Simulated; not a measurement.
**LiAsH (doublet): PBE, BLYP, r2SCAN, B97M-V, PBE0, B3LYP, wB97M-V, B2PLYP over vertical spin and charge gaps, def2-QZVPP**

How well do these functionals follow the top wave-function level for LiAsH (doublet) over vertical spin and charge gaps?

Program: an electronic-structure code, Gaussian basis. Level of theory: def2-QZVPP, all electrons in the functionals, frozen cores in the correlation of double hybrids and RPA. These are calculated values, not measurements.

Plan: PBE, BLYP, r2SCAN, B97M-V, PBE0, B3LYP, wB97M-V, B2PLYP, at charge 0, doublet; charge 0, quartet; charge 1, singlet; charge 1, triplet.

8 further runs of the same task are left out: 8 set aside as unsound or not needed.

## (1) The system

The geometry is a PBE0/def2-TZVP stationary point (not a proven minimum). No spin-orbit coupling is included. The filled d shell of As may be among the frozen orbitals whatever the setting's name suggests; the logs give the count.

3 atoms, charge 0, spin multiplicity 2.

Atoms are counted from 1 here; the program's logs count them from 0.

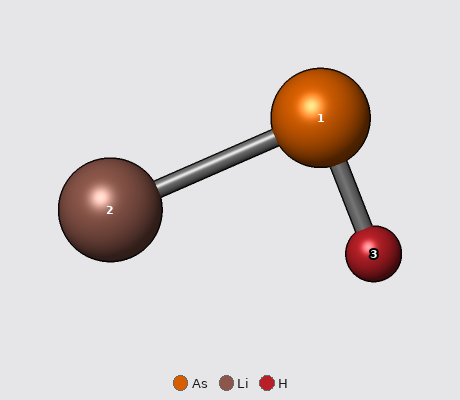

The structure; arsenic orange, lithium brown, hydrogen red; atoms are numbered from 1 in the order of the file.

No dispersion term is added; B97M-V, wB97M-V hold VV10 nonlocal correlation. B3LYP takes the VWN-RPA correlation.

The geometry shown and the zero of energy belong to the point charge 0, doublet. The yardstick, RCCSD(T), and other wave-function levels (R restricted, U unrestricted, valence and pair active spaces) come from earlier runs.

## (2) PBE, charge 0, doublet

Input file in.yaml:

```yaml
crystal:
  periodic: [false, false, false]
  atoms:
    - {symbol: As, position_ang: [0.000000, -0.021767, 0.202803]}
    - {symbol: Li, position_ang: [0.000000, 0.014960, -2.213026]}
    - {symbol: H, position_ang: [0.000000, 1.514939, 0.164996]}
basis:
  gaussian: {orbitals: "def2-QZVPP.json"}
magnetization: {spin_polarized: true, initial_magnetization: 1}
hamiltonian: {xc: {name: PBE}}
output: {orbitals: {seedname: orbitals}}
```

On the command line:

```console
$ dft run in.yaml --threads 1 --pin off --events-out ev --progress --plain --max-ram 2393MiB
```

The program printed (excerpt; [...] marks lines left out):

```text
Functional definition: PBE
  name "PBE"
  cite "Perdew, Burke & Ernzerhof, Phys. Rev. Lett. 77, 3865 (1996) doi:10.1103/PhysRevLett.77.3865"
  parent pbe
[...]
720 factors; their error is unknown
[...]
mean field -61053.18129496 eV, -2243.6630292571 hartree, gradient 2.8e-5 eV, S^2 0.753805; 4 other end points of the search recorded, 0 dependent functions left out
reference -61053.18134592 eV, -2243.6630311298 hartree; 19, 18 occupied and 135, 136 virtual orbitals, 720 factors
Total energy: -61053.18134592 eV, -2243.6630311298 hartree
```

Wall time 8.5 s (1 thread of Arm Neoverse V2, shared host); peak memory 0.25 GiB.

From the report: ⟨S²⟩ of the determinant 0.754 (pure doublet: 0.75).

## (3) PBE, charge 0, quartet

Edit in.yaml of step 2 so:

```diff
@@ -8,3 +8,3 @@
   gaussian: {orbitals: "def2-QZVPP.json"}
-magnetization: {spin_polarized: true, initial_magnetization: 1}
+magnetization: {spin_polarized: true, initial_magnetization: 3}
 hamiltonian: {xc: {name: PBE}}
```

The command is unchanged.

The program printed (excerpt; [...] marks lines left out):

```text
Functional definition: PBE
  name "PBE"
  cite "Perdew, Burke & Ernzerhof, Phys. Rev. Lett. 77, 3865 (1996) doi:10.1103/PhysRevLett.77.3865"
  parent pbe
[...]
720 factors; their error is unknown
[...]
mean field -61050.77720581 eV, -2243.5746806104 hartree, gradient 2.4e-5 eV, S^2 3.754241; 1 other end points of the search recorded, 0 dependent functions left out
reference -61050.77725668 eV, -2243.5746824797 hartree; 20, 17 occupied and 134, 137 virtual orbitals, 720 factors
Total energy: -61050.77725668 eV, -2243.5746824797 hartree
```

Run time: 5.5 s. Hardware: 1 thread of Arm Neoverse V2, shared host.

From the report: ⟨S²⟩ of the determinant 3.754 (pure quartet: 3.75).

From charge 0, doublet: +2.404 eV.

## (4) PBE, charge 1, singlet

Edit in.yaml of step 3 so:

```diff
@@ -8,3 +8,4 @@
   gaussian: {orbitals: "def2-QZVPP.json"}
-magnetization: {spin_polarized: true, initial_magnetization: 3}
+total_charge: 1
+magnetization: {spin_polarized: true, initial_magnetization: 0}
 hamiltonian: {xc: {name: PBE}}
```

Launched as before.

The program printed (excerpt; [...] marks lines left out):

```text
Functional definition: PBE
  name "PBE"
  cite "Perdew, Burke & Ernzerhof, Phys. Rev. Lett. 77, 3865 (1996) doi:10.1103/PhysRevLett.77.3865"
  parent pbe
[...]
720 factors; their error is unknown
[...]
mean field -61045.90442100 eV, -2243.3956090715 hartree, gradient 3.1e-6 eV, S^2 0.862442; 9 other end points of the search recorded, 0 dependent functions left out
reference -61045.90445882 eV, -2243.3956104616 hartree; 18, 18 occupied and 136, 136 virtual orbitals, 720 factors
Total energy: -61045.90445882 eV, -2243.3956104616 hartree
```

Run time: 19 s. Hardware: 1 thread of Arm Neoverse V2, shared host; peak memory 0.28 GiB.

From the report: ⟨S²⟩ of the determinant 0.862 (pure singlet: 0.00). The determinant is far from a pure spin state, so its energy mixes those of several spin states (harmless only where they are near-degenerate, as at dissociation).

From charge 0, doublet: +7.277 eV.

## (5) PBE, charge 1, triplet

Edit in.yaml of step 4 so:

```diff
@@ -9,3 +9,3 @@
 total_charge: 1
-magnetization: {spin_polarized: true, initial_magnetization: 0}
+magnetization: {spin_polarized: true, initial_magnetization: 2}
 hamiltonian: {xc: {name: PBE}}
```

The command is unchanged.

The program printed (excerpt; [...] marks lines left out):

```text
Functional definition: PBE
  name "PBE"
  cite "Perdew, Burke & Ernzerhof, Phys. Rev. Lett. 77, 3865 (1996) doi:10.1103/PhysRevLett.77.3865"
  parent pbe
[...]
720 factors; their error is unknown
[...]
mean field -61046.07842244 eV, -2243.4020035064 hartree, gradient 1.2e-5 eV, S^2 2.004428; 0 other end points of the search recorded, 0 dependent functions left out
reference -61046.07846109 eV, -2243.4020049269 hartree; 19, 17 occupied and 135, 137 virtual orbitals, 720 factors
Total energy: -61046.07846109 eV, -2243.4020049269 hartree
```

Wall time 3.5 s (1 thread of Arm Neoverse V2, shared host).

From the report: ⟨S²⟩ of the determinant 2.004 (pure triplet: 2.00).

From charge 0, doublet: +7.103 eV.

## (6) BLYP, charge 0, doublet

Edit in.yaml of step 5 so:

```diff
@@ -8,5 +8,3 @@
   gaussian: {orbitals: "def2-QZVPP.json"}
-total_charge: 1
-magnetization: {spin_polarized: true, initial_magnetization: 2}
-hamiltonian: {xc: {name: PBE}}
-output: {orbitals: {seedname: orbitals}}
+magnetization: {spin_polarized: true, initial_magnetization: 1}
+hamiltonian: {xc: {name: BLYP}}
```

Launched as before.

The program printed (excerpt; [...] marks lines left out):

```text
Functional definition: BLYP
  name "BLYP"
  cite "Becke, Phys. Rev. A 38, 3098 (1988) doi:10.1103/PhysRevA.38.3098"
  cite "Lee, Yang & Parr, Phys. Rev. B 37, 785 (1988) doi:10.1103/PhysRevB.37.785"
[...]
720 factors; their error is unknown
[...]
mean field -61064.33237416 eV, -2244.0728238592 hartree, gradient 2.2e-5 eV, S^2 0.752974; 4 other end points of the search recorded, 0 dependent functions left out
reference -61064.33266297 eV, -2244.0728344728 hartree; 19, 18 occupied and 135, 136 virtual orbitals, 720 factors
Total energy: -61064.33266297 eV, -2244.0728344728 hartree
```

It took 10 s on 1 thread of Arm Neoverse V2, shared host; peak memory 0.27 GiB.

From the report: ⟨S²⟩ of the determinant 0.753 (pure doublet: 0.75).

## (7) BLYP, charge 0, quartet

Edit in.yaml of step 6 so:

```diff
@@ -8,3 +8,3 @@
   gaussian: {orbitals: "def2-QZVPP.json"}
-magnetization: {spin_polarized: true, initial_magnetization: 1}
+magnetization: {spin_polarized: true, initial_magnetization: 3}
 hamiltonian: {xc: {name: BLYP}}
```

Same command.

The program printed (excerpt; [...] marks lines left out):

```text
Functional definition: BLYP
  name "BLYP"
  cite "Becke, Phys. Rev. A 38, 3098 (1988) doi:10.1103/PhysRevA.38.3098"
  cite "Lee, Yang & Parr, Phys. Rev. B 37, 785 (1988) doi:10.1103/PhysRevB.37.785"
[...]
720 factors; their error is unknown
[...]
mean field -61061.85024894 eV, -2243.9816074400 hartree, gradient 2.5e-5 eV, S^2 3.752780; 1 other end points of the search recorded, 0 dependent functions left out
reference -61061.85052596 eV, -2243.9816176202 hartree; 20, 17 occupied and 134, 137 virtual orbitals, 720 factors
Total energy: -61061.85052596 eV, -2243.9816176202 hartree
```

Wall time 6 s (1 thread of Arm Neoverse V2, shared host).

From the report: ⟨S²⟩ of the determinant 3.753 (pure quartet: 3.75).

From charge 0, doublet: +2.482 eV.

## (8) BLYP, charge 1, singlet

Edit in.yaml of step 7 so:

```diff
@@ -8,3 +8,4 @@
   gaussian: {orbitals: "def2-QZVPP.json"}
-magnetization: {spin_polarized: true, initial_magnetization: 3}
+total_charge: 1
+magnetization: {spin_polarized: true, initial_magnetization: 0}
 hamiltonian: {xc: {name: BLYP}}
```

Same command.

The program printed (excerpt; [...] marks lines left out):

```text
Functional definition: BLYP
  name "BLYP"
  cite "Becke, Phys. Rev. A 38, 3098 (1988) doi:10.1103/PhysRevA.38.3098"
  cite "Lee, Yang & Parr, Phys. Rev. B 37, 785 (1988) doi:10.1103/PhysRevB.37.785"
[...]
720 factors; their error is unknown
[...]
mean field -61057.17891564 eV, -2243.8099391073 hartree, gradient 1.7e-5 eV, S^2 0.837580; 9 other end points of the search recorded, 0 dependent functions left out
reference -61057.17918477 eV, -2243.8099489976 hartree; 18, 18 occupied and 136, 136 virtual orbitals, 720 factors
Total energy: -61057.17918477 eV, -2243.8099489976 hartree
```

Wall time 21 s (1 thread of Arm Neoverse V2, shared host); peak memory 0.29 GiB.

From the report: ⟨S²⟩ of the determinant 0.838 (pure singlet: 0.00). The determinant is far from a pure spin state, so its energy mixes those of several spin states (harmless only where they are near-degenerate, as at dissociation).

From charge 0, doublet: +7.153 eV.

## (9) BLYP, charge 1, triplet

Edit in.yaml of step 8 so:

```diff
@@ -9,3 +9,3 @@
 total_charge: 1
-magnetization: {spin_polarized: true, initial_magnetization: 0}
+magnetization: {spin_polarized: true, initial_magnetization: 2}
 hamiltonian: {xc: {name: BLYP}}
```

Same command.

The program printed (excerpt; [...] marks lines left out):

```text
Functional definition: BLYP
  name "BLYP"
  cite "Becke, Phys. Rev. A 38, 3098 (1988) doi:10.1103/PhysRevA.38.3098"
  cite "Lee, Yang & Parr, Phys. Rev. B 37, 785 (1988) doi:10.1103/PhysRevB.37.785"
[...]
720 factors; their error is unknown
[...]
mean field -61057.26499553 eV, -2243.8131024850 hartree, gradient 2.1e-5 eV, S^2 2.002936; 0 other end points of the search recorded, 0 dependent functions left out
reference -61057.26526087 eV, -2243.8131122363 hartree; 19, 17 occupied and 135, 137 virtual orbitals, 720 factors
Total energy: -61057.26526087 eV, -2243.8131122363 hartree
```

It took 4.2 s on 1 thread of Arm Neoverse V2, shared host.

From the report: ⟨S²⟩ of the determinant 2.003 (pure triplet: 2.00).

From charge 0, doublet: +7.067 eV.

## (10) r2SCAN, charge 0, doublet

Edit in.yaml of step 9 so:

```diff
@@ -8,4 +8,3 @@
   gaussian: {orbitals: "def2-QZVPP.json"}
-total_charge: 1
-magnetization: {spin_polarized: true, initial_magnetization: 2}
-hamiltonian: {xc: {name: BLYP}}
+magnetization: {spin_polarized: true, initial_magnetization: 1}
+hamiltonian: {xc: {name: r2SCAN}}
```

Same command.

The program printed (excerpt; [...] marks lines left out):

```text
Functional definition: r2SCAN
  name "r2SCAN"
  cite "Furness, Kaplan, Ning, Perdew & Sun, J. Phys. Chem. Lett. 11, 8208 (2020) doi:10.1021/acs.jpclett.0c02405"
  cite "Furness, Kaplan, Ning, Perdew & Sun, J. Phys. Chem. Lett. 11, 9248 (2020) doi:10.1021/acs.jpclett.0c03077"
  parent r2scan
[...]
720 factors; their error is unknown
[...]
mean field -61062.58449532 eV, -2244.0085904965 hartree, gradient 4.3e-6 eV, S^2 0.756792; 4 other end points of the search recorded, 0 dependent functions left out
reference -61062.58452402 eV, -2244.0085915515 hartree; 19, 18 occupied and 135, 136 virtual orbitals, 720 factors
Total energy: -61062.58452402 eV, -2244.0085915515 hartree
```

Wall time 21 s (1 thread of Arm Neoverse V2, shared host); peak memory 0.3 GiB.

From the report: ⟨S²⟩ of the determinant 0.757 (pure doublet: 0.75).

## (11) r2SCAN, charge 0, quartet

Edit in.yaml of step 10 so:

```diff
@@ -8,3 +8,3 @@
   gaussian: {orbitals: "def2-QZVPP.json"}
-magnetization: {spin_polarized: true, initial_magnetization: 1}
+magnetization: {spin_polarized: true, initial_magnetization: 3}
 hamiltonian: {xc: {name: r2SCAN}}
```

The command is unchanged.

The program printed (excerpt; [...] marks lines left out):

```text
Functional definition: r2SCAN
  name "r2SCAN"
  cite "Furness, Kaplan, Ning, Perdew & Sun, J. Phys. Chem. Lett. 11, 8208 (2020) doi:10.1021/acs.jpclett.0c02405"
  cite "Furness, Kaplan, Ning, Perdew & Sun, J. Phys. Chem. Lett. 11, 9248 (2020) doi:10.1021/acs.jpclett.0c03077"
  parent r2scan
[...]
720 factors; their error is unknown
[...]
mean field -61060.15438619 eV, -2243.9192856333 hartree, gradient 6.4e-5 eV, S^2 3.758782; 1 other end points of the search recorded, 0 dependent functions left out
reference -61060.15442386 eV, -2243.9192870178 hartree; 20, 17 occupied and 134, 137 virtual orbitals, 720 factors
Total energy: -61060.15442386 eV, -2243.9192870178 hartree
```

Run time: 14 s. Hardware: 1 thread of Arm Neoverse V2, shared host; peak memory 0.25 GiB.

From the report: ⟨S²⟩ of the determinant 3.759 (pure quartet: 3.75).

From charge 0, doublet: +2.430 eV.

## (12) r2SCAN, charge 1, singlet

Edit in.yaml of step 11 so:

```diff
@@ -8,3 +8,4 @@
   gaussian: {orbitals: "def2-QZVPP.json"}
-magnetization: {spin_polarized: true, initial_magnetization: 3}
+total_charge: 1
+magnetization: {spin_polarized: true, initial_magnetization: 0}
 hamiltonian: {xc: {name: r2SCAN}}
```

Launched as before.

The program printed (excerpt; [...] marks lines left out):

```text
Functional definition: r2SCAN
  name "r2SCAN"
  cite "Furness, Kaplan, Ning, Perdew & Sun, J. Phys. Chem. Lett. 11, 8208 (2020) doi:10.1021/acs.jpclett.0c02405"
  cite "Furness, Kaplan, Ning, Perdew & Sun, J. Phys. Chem. Lett. 11, 9248 (2020) doi:10.1021/acs.jpclett.0c03077"
  parent r2scan
[...]
720 factors; their error is unknown
[...]
mean field -61055.39728795 eV, -2243.7444654975 hartree, gradient 9.8e-6 eV, S^2 0.927747; 6 other end points of the search recorded, 0 dependent functions left out
reference -61055.39730179 eV, -2243.7444660063 hartree; 18, 18 occupied and 136, 136 virtual orbitals, 720 factors
Total energy: -61055.39730179 eV, -2243.7444660063 hartree
```

It took 42 s on 1 thread of Arm Neoverse V2, shared host; peak memory 0.32 GiB.

From the report: ⟨S²⟩ of the determinant 0.928 (pure singlet: 0.00). The determinant is far from a pure spin state, so its energy mixes those of several spin states (harmless only where they are near-degenerate, as at dissociation).

From charge 0, doublet: +7.187 eV.

## (13) r2SCAN, charge 1, triplet

Edit in.yaml of step 12 so:

```diff
@@ -9,3 +9,3 @@
 total_charge: 1
-magnetization: {spin_polarized: true, initial_magnetization: 0}
+magnetization: {spin_polarized: true, initial_magnetization: 2}
 hamiltonian: {xc: {name: r2SCAN}}
```

The command is unchanged.

The program printed (excerpt; [...] marks lines left out):

```text
Functional definition: r2SCAN
  name "r2SCAN"
  cite "Furness, Kaplan, Ning, Perdew & Sun, J. Phys. Chem. Lett. 11, 8208 (2020) doi:10.1021/acs.jpclett.0c02405"
  cite "Furness, Kaplan, Ning, Perdew & Sun, J. Phys. Chem. Lett. 11, 9248 (2020) doi:10.1021/acs.jpclett.0c03077"
  parent r2scan
[...]
720 factors; their error is unknown
[...]
mean field -61055.59572602 eV, -2243.7517579620 hartree, gradient 3.2e-5 eV, S^2 2.008919; 0 other end points of the search recorded, 0 dependent functions left out
reference -61055.59573981 eV, -2243.7517584689 hartree; 19, 17 occupied and 135, 137 virtual orbitals, 720 factors
Total energy: -61055.59573981 eV, -2243.7517584689 hartree
```

It took 8.5 s on 1 thread of Arm Neoverse V2, shared host.

From the report: ⟨S²⟩ of the determinant 2.009 (pure triplet: 2.00).

From charge 0, doublet: +6.989 eV.

(Continued in part 2 of 3.)
